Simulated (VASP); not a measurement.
## La2CdAu2 with PBEsol + D3(BJ): from relaxation to properties

What structure and properties does PBEsol + D3(BJ) give La2CdAu2, and how near are they to the measured ones? The steps: relaxing cell and atoms (PBEsol + D3(BJ)), second relaxation, single point with fields (PBEsol + D3(BJ)), band structure (PBEsol + D3(BJ)), total and projected DOS (PBEsol + D3(BJ)), field gradients at the nuclei (PBEsol + D3(BJ)) and total energy, forces and stress (PBEsol + D3(BJ)), changed input. The start is a computed cell from the Materials Project.

Calculated with VASP 6.6.1; PBEsol with D3(BJ); plane waves and PAW (La, Cd, Au).

**What experiment says.**

For La2Au2Cd, tetragonal Mo2FeB2 type (previously reported sample), “Antiferromagnetic ordering in heavy fermion system Ce2Au2Cd” (2005, arxiv:cond-mat/0509703) quotes earlier work: lattice constant a 809.2 ± 0.1 pm [previously reported value quoted from earlier work; this paper's own cell constants agree …]; lattice constant c 400.27 ± 0.09 pm [previously reported value quoted from earlier work; this paper's own cell constants agree …].

This is a report of a sequence of runs, with most program output left out.

### 1. Set-up

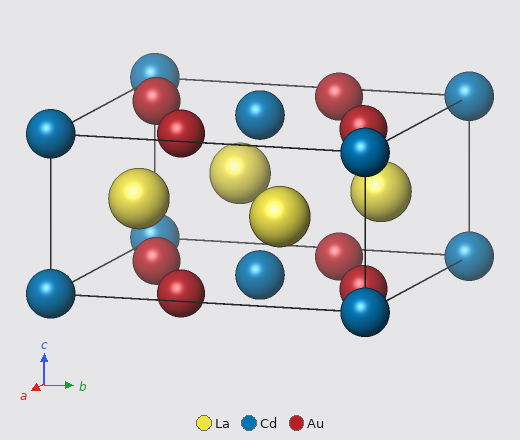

The cell as given, slightly off an axis (lanthanum yellow, cadmium blue, gold red). Some periodic images of atoms are drawn too.

As a file:

```
La Cd Au
1.0
     8.15512    0.00000    0.00000
     0.00000    8.15512    0.00000
     0.00000    0.00000    4.00338
La Cd Au
4 2 4
Cartesian
  5.4802 1.4026 2.0017
  2.6749 6.7525 2.0017
  1.4026 2.6749 2.0017
  6.7525 5.4802 2.0017
  0.0000 0.0000 0.0000
  4.0776 4.0776 0.0000
  1.0457 5.1233 0.0000
  7.1094 3.0318 0.0000
  5.1233 7.1094 0.0000
  3.0318 1.0457 0.0000
```

### 2. Relaxing cell and atoms (PBEsol + D3(BJ))

Properties are meant for the cell that this level of theory prefers, so cell and atoms are relaxed first (ISIF = 3) until forces and stress are small; EDIFFG sets the threshold. PBEsol restores the gradient expansion of exchange and is tuned for the cells of solids. A dispersion term adds the long-range attraction that semilocal functionals lack. D3 with Becke-Johnson damping keeps a finite attraction at short range.

File INCAR:

```
SYSTEM = La2CdAu2
PREC = Accurate
ENCUT = 400
EDIFF = 1E-06
NELM = 100
ISMEAR = 1
SIGMA = 0.2
LREAL = .FALSE.
ALGO = Normal
GGA = PS
IVDW = 12
NBANDS = 69
LASPH = .TRUE.
LORBIT = 11
LWAVE = .FALSE.
LCHARG = .FALSE.
KPAR = 4
NCORE = 2
IBRION = 2
NSW = 60
ISIF = 3
EDIFFG = -0.01
```

File POSCAR:

```
La2CdAu2
1.0
    8.1551207900      0.0000000000      0.0000000000
    0.0000000000      8.1551207900      0.0000000000
    0.0000000000      0.0000000000      4.0033819100
La Cd Au
4 2 4
Direct
    0.6719936100      0.1719936100      0.5000000000
    0.3280063900      0.8280063900      0.5000000000
    0.1719936100      0.3280063900      0.5000000000
    0.8280063900      0.6719936100      0.5000000000
    0.0000000000      0.0000000000      0.0000000000
    0.5000000000      0.5000000000      0.0000000000
    0.1282306400      0.6282306400      0.0000000000
    0.8717693600      0.3717693600      0.0000000000
    0.6282306400      0.8717693600      0.0000000000
    0.3717693600      0.1282306400      0.0000000000
```

File KPOINTS:

```
Automatic mesh
0
Gamma
3 3 6
0 0 0
```

Potentials, in the order of the species: La, Cd and Au (PBE family, release 64).

Command:

```bash
$ mpirun -np 8 vasp_std
```

Run time: 2.9 min. Hardware: 8 MPI ranks of Intel Xeon 6975P-C (Granite Rapids), shared host; peak memory 2.2 GiB; 18 min of CPU time.

The k-mesh is coarse for a metal. The PAW data sets were made with PBE, which is usual practice but a small mismatch for other functionals. After so large a change of volume the plane waves of the start cell no longer fit, so the final stress carries a basis-set error. Dispersion corrections of this kind ignore metallic screening and tend to overbind metals. The run keeps the 16 symmetry operations of its start, so it cannot find a distortion of lower symmetry.

Step by step:

```csv
step,energy less that of the first step (eV),largest force (eV/Å),pressure (GPa),volume (Å³)
1,0.0000,0.0740,-6.16,266.25
2,-0.1796,0.1797,6.49,228.72
3,-0.4690,0.0914,-0.04,244.08
4,-0.4689,0.0939,0.12,243.65
5,-0.4732,0.0549,0.12,243.62
6,-0.4759,0.0639,0.12,243.58
7,-0.4760,0.0808,0.12,243.57
8,-0.4775,0.0559,-0.13,244.34
9,-0.4775,0.0488,-0.21,244.56
10,-0.4785,0.0216,-0.06,244.19
11,-0.4786,0.0260,-0.02,244.08
12,-0.4786,0.0282,0.00,244.04
13,-0.4787,0.0207,0.01,244.02
14,-0.4789,0.0066,0.02,243.96
```

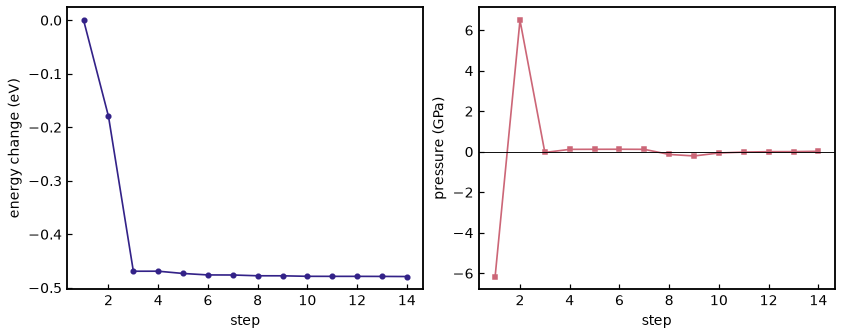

Energy and pressure along the relaxation.

```csv
"conventional cell, symmetrised",before,after,change
a (Å),8.155,7.985,-2.1 %
b (Å),8.155,7.985,-2.1 %
c (Å),4.003,3.826,-4.4 %
volume (Å³/atom),26.62,24.40,-8.4 %
```

The atoms that moved most (Å, as changes of fractional coordinates times the final cell):

```csv
atom,dx,dy,dz,length
La1,0.012,0.012,0.000,0.018
La3,0.012,-0.012,0.000,0.018
La2,-0.012,-0.012,0.000,0.018
La4,-0.012,0.012,0.000,0.018
Au10,0.007,-0.007,0.000,0.010
Au8,0.007,0.007,0.000,0.010
Au7,-0.007,-0.007,0.000,0.010
Au9,-0.007,0.007,0.000,0.010
```

Final coordinates:

```cif
data_structure
_symmetry_space_group_name_H-M 'P 1'
_symmetry_Int_Tables_number 1
_cell_length_a 7.9850
_cell_length_b 7.9850
_cell_length_c 3.8262
_cell_angle_alpha 90.000
_cell_angle_beta 90.000
_cell_angle_gamma 90.000
_cell_volume 243.96
loop_
_atom_site_label
_atom_site_type_symbol
_atom_site_fract_x
_atom_site_fract_y
_atom_site_fract_z
_atom_site_occupancy
La1 La 0.67355 0.17355 0.50000 1
La2 La 0.32645 0.82645 0.50000 1
La3 La 0.17355 0.32645 0.50000 1
La4 La 0.82645 0.67355 0.50000 1
Cd5 Cd 0.00000 0.00000 0.00000 1
Cd6 Cd 0.50000 0.50000 0.00000 1
Au7 Au 0.12739 0.62739 0.00000 1
Au8 Au 0.87261 0.37261 0.00000 1
Au9 Au 0.62739 0.87261 0.00000 1
Au10 Au 0.37261 0.12739 0.00000 1
```

This step gave:

| Item | Value |
| --- | --- |
| electrons | 112 |
| bands | 69 |
| irreducible k-points | 12 |
| symmetry operations | 16 |
| free energy (TOTEN) | -52.0983 eV |
| energy at zero smearing | -52.0966 eV |
| Fermi energy | 8.054 eV |
| pressure | 0.02350 GPa |
| metallic | yes |
| SCF cycles over all ionic steps | 113 |

It ends with a largest force of 0.007 eV/Å and a pressure of 0.02 GPa.

### 3. Second relaxation

A relaxation keeps the plane waves of the cell it began with, so it is repeated from the new cell, on a basis made for it.

INCAR is that of step 2.

File POSCAR:

```
La2CdAu2
1.0
    7.9850284105      0.0000000000      0.0000000000
    0.0000000000      7.9850284105      0.0000000000
    0.0000000000      0.0000000000      3.8261864053
La Cd Au
4 2 4
Direct
    0.6735483012      0.1735483012      0.5000000000
    0.3264516988      0.8264516988      0.5000000000
    0.1735483012      0.3264516988      0.5000000000
    0.8264516988      0.6735483012      0.5000000000
    0.0000000000      0.0000000000      0.0000000000
    0.5000000000      0.5000000000      0.0000000000
    0.1273861330      0.6273861330      0.0000000000
    0.8726138670      0.3726138670      0.0000000000
    0.6273861330      0.8726138670      0.0000000000
    0.3726138670      0.1273861330      0.0000000000
```

KPOINTS is that of step 2.

Command:

```bash
$ mpirun -np 8 vasp_std
```

Run time: 23 s. Hardware: 8 MPI ranks; peak memory 2 GiB.

Little changed from the start: no atom moved by 0.005 Å and no cell edge by 0.1 %.

Numbers from this step:

```
free energy (TOTEN)             : -52.0784 eV
energy at zero smearing         : -52.0767 eV
pressure                        : -0.04986 GPa
SCF cycles over all ionic steps : 17
```

It ends with a largest force of 0.006 eV/Å and a pressure of -0.05 GPa. The volume moved by under 0.01 %: the run met its threshold at the first step.

### 4. Single point with fields (PBEsol + D3(BJ))

A single point on the relaxed cell gives a clean self-consistent state, with density, ELF and potential written out.

Edit INCAR of step 3 so:

```diff
@@ -15,8 +15,6 @@
 LWAVE = .FALSE.
-LCHARG = .FALSE.
-KPAR = 4
+LCHARG = .TRUE.
 NCORE = 2
-IBRION = 2
-NSW = 60
-ISIF = 3
-EDIFFG = -0.01
+ISIF = 2
+LELF = .TRUE.
+LVHAR = .TRUE.
```

POSCAR is that of step 3.

KPOINTS is that of step 3.

Command:

```bash
$ mpirun -np 8 vasp_std
```

The job ended after 26 s (8 MPI ranks; peak memory 1.4 GiB).

This step gave:

| Property | Result |
| --- | --- |
| SCF cycles | 18 |
| bands | 72 |
| pressure | -0.05092 GPa |

Valence electrons inside each PAW sphere by angular momentum. Sphere charges, by row:

```csv
atom,s (e),p (e),d (e),f (e),tot (e)
La1,2.068,5.604,0.792,0.147,8.611
La2,2.068,5.604,0.792,0.147,8.611
La3,2.068,5.604,0.792,0.147,8.611
La4,2.068,5.604,0.792,0.147,8.611
Cd5,0.56,0.296,9.457,0,10.31
Cd6,0.56,0.296,9.457,0,10.31
Au7,0.81,0.357,8.629,0,9.796
Au8,0.81,0.357,8.629,0,9.796
Au9,0.81,0.357,8.629,0,9.796
Au10,0.81,0.357,8.629,0,9.796
```

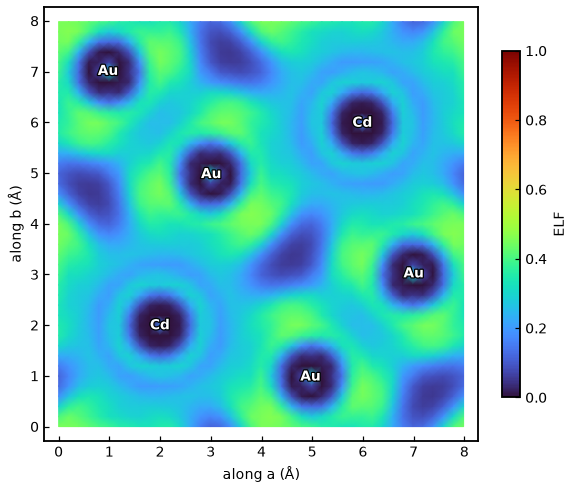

ELF in the ab plane at fractional z = 0.000, with atoms of Cd and Au within 0.2 Å of it. It is the smooth field of the valence electrons, not physical close to the nuclei. The map starts off the cell's origin, so that atoms lie inside it.

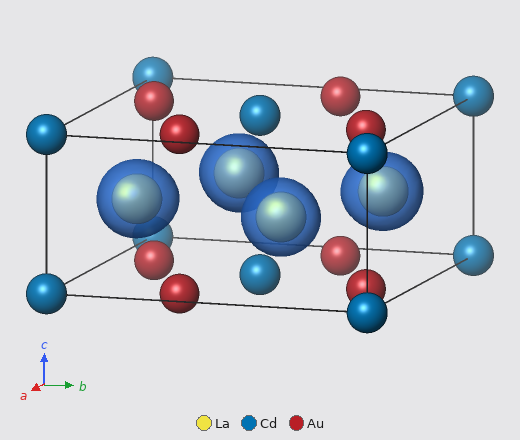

Surface of ELF = 0.8.

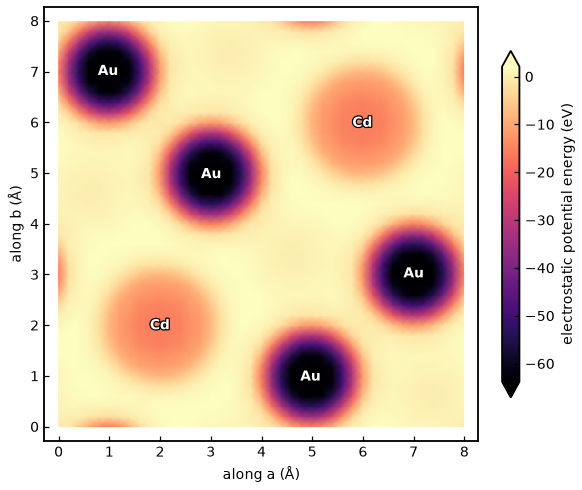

Electrostatic potential energy in the ab plane at fractional z = 0.000, with atoms of Cd and Au within 0.2 Å of it. With pseudopotentials it is smooth inside the atoms' cores, unlike the true potential. The map starts off the cell's origin, so that atoms lie inside it.

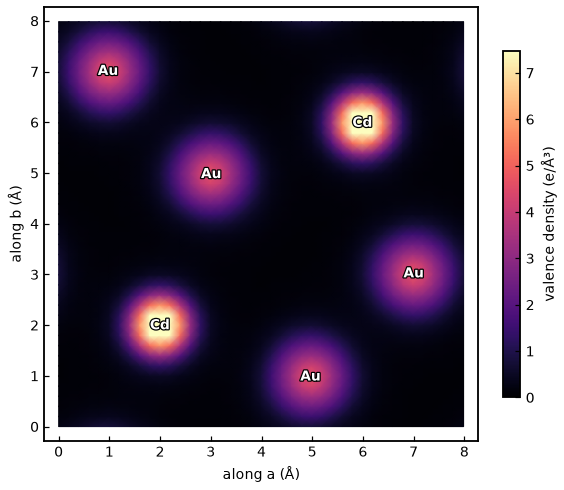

Valence density in the ab plane at fractional z = 0.000, with atoms of Cd and Au within 0.2 Å of it. It is the smooth field of the valence electrons, not physical close to the nuclei. The map starts off the cell's origin, so that atoms lie inside it.

In this run the pressure is -0.05 GPa, small enough to go on.

### 5. Band structure (PBEsol + D3(BJ))

Levels along the symmetry lines show where the bands peak and cross; KPOINTS_OPT computes them in the converged potential.

File INCAR:

```
SYSTEM = La2CdAu2
PREC = Accurate
ENCUT = 400
EDIFF = 1E-06
NELM = 100
ISMEAR = 1
SIGMA = 0.2
LREAL = .FALSE.
ALGO = Normal
GGA = PS
IVDW = 12
NBANDS = 83
LASPH = .TRUE.
LORBIT = 11
LWAVE = .FALSE.
LCHARG = .FALSE.
KPAR = 4
NCORE = 2
```

POSCAR is that of step 4.

KPOINTS is that of step 4.

File KPOINTS_OPT:

```
Line mode
12
Line-mode
Reciprocal
  0.00000000   0.00000000   0.00000000 GAMMA
  0.00000000   0.50000000   0.00000000 X

  0.00000000   0.50000000   0.00000000 X
  0.50000000   0.50000000   0.00000000 M

  0.50000000   0.50000000   0.00000000 M
  0.00000000   0.00000000   0.00000000 GAMMA

  0.00000000   0.00000000   0.00000000 GAMMA
  0.00000000   0.00000000   0.50000000 Z

  0.00000000   0.00000000   0.50000000 Z
  0.00000000   0.50000000   0.50000000 R

  0.00000000   0.50000000   0.50000000 R
  0.50000000   0.50000000   0.50000000 A

  0.50000000   0.50000000   0.50000000 A
  0.00000000   0.00000000   0.50000000 Z

  0.00000000   0.50000000   0.00000000 X
  0.00000000   0.50000000   0.50000000 R

  0.50000000   0.50000000   0.00000000 M
  0.50000000   0.50000000   0.50000000 A
```

Command:

```bash
$ mpirun -np 8 vasp_std
```

The job ended after 2.8 min (8 MPI ranks; peak memory 2.6 GiB; 18 min of CPU time).

Spin-orbit coupling is off here; with elements this heavy it splits and shifts levels by tenths of an eV or more.

Numbers from this step:

```
SCF cycles : 16
bands      : 83
pressure   : -0.05197 GPa
```

Electronic bands along the path, in eV, zero at the Fermi level; # counts the bands kept:

```csv
point,#37,#38,#39,#40,#41,#42,#43,#44
Γ,-1.01,-1.01,-0.94,0.26,0.76,0.78,1.07,1.09
X,-0.85,-0.85,0.29,0.29,0.51,0.51,1.07,1.07
M,-0.31,-0.31,-0.06,-0.06,0.72,0.72,1.05,1.05
Γ,-1.01,-1.01,-0.94,0.26,0.76,0.78,1.07,1.09
Z,-2.10,-0.72,-0.44,-0.44,-0.10,0.18,0.18,0.98
R,-1.48,-1.48,-0.74,-0.74,-0.15,-0.15,0.36,0.36
A,-0.97,-0.97,-0.77,-0.77,-0.75,-0.75,-0.48,-0.48
Z,-2.10,-0.72,-0.44,-0.44,-0.10,0.18,0.18,0.98
jump to X,-0.85,-0.85,0.29,0.29,0.51,0.51,1.07,1.07
R,-1.48,-1.48,-0.74,-0.74,-0.15,-0.15,0.36,0.36
jump to M,-0.31,-0.31,-0.06,-0.06,0.72,0.72,1.05,1.05
A,-0.97,-0.97,-0.77,-0.77,-0.75,-0.75,-0.48,-0.48
```

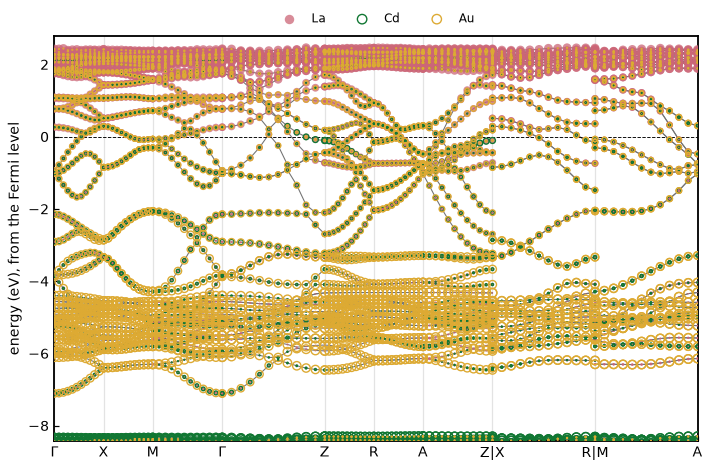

Electronic bands along the path; dots are coloured as in the legend, and their area grows with the weight.

There is no gap at this level.

### 6. Total and projected DOS (PBEsol + D3(BJ))

A density of states needs more k-points than a total energy; ISMEAR = -5 takes tetrahedra, and LORBIT projects the states on the PAW spheres. The mesh is finer than in the run before.

Edit INCAR of step 5 so:

```diff
@@ -5,3 +5,3 @@
 NELM = 100
-ISMEAR = 1
+ISMEAR = -5
 SIGMA = 0.2
@@ -16,3 +16,3 @@
 LCHARG = .FALSE.
-KPAR = 4
-NCORE = 2
+KPAR = 8
+NEDOS = 2001
```

POSCAR is that of step 5.

File KPOINTS:

```
Automatic mesh
0
Gamma
4 4 9
0 0 0
```

Command:

```bash
$ mpirun -np 8 vasp_std
```

Wall time 2.2 min (8 MPI ranks); peak memory 4.6 GiB.

With tetrahedra the forces and stress of a metal are not exact derivatives of the energy.

Numbers from this step:

```
SCF cycles             : 41
irreducible k-points   : 30
free energy (TOTEN)    : -52.0178 eV
Fermi energy           : 8.047 eV
pressure               : 0.03250 GPa
DOS at the Fermi level : 9.240 states/eV/cell
```

[end of part 1 of 2]

[Lines on the potential files, build, host, timing and source positions are cut from VASP's logs without a mark.]

[Logs are printed without paths, hosts, clocks, repeated set-up lines and the standing remarks that a program may print on its own settings, such as how far it seeks lower states.]

[Hosts, paths, dates, database ids (printed as entryN), source tags and the programs' standing remarks are cut or masked in the printed files.]

[A measured line is paired with the nearest computed mode of its activity, which favours agreement.]

[In band tables of VASP the shares of atoms and orbitals are scaled to a sum of 1 inside the atoms' spheres.]
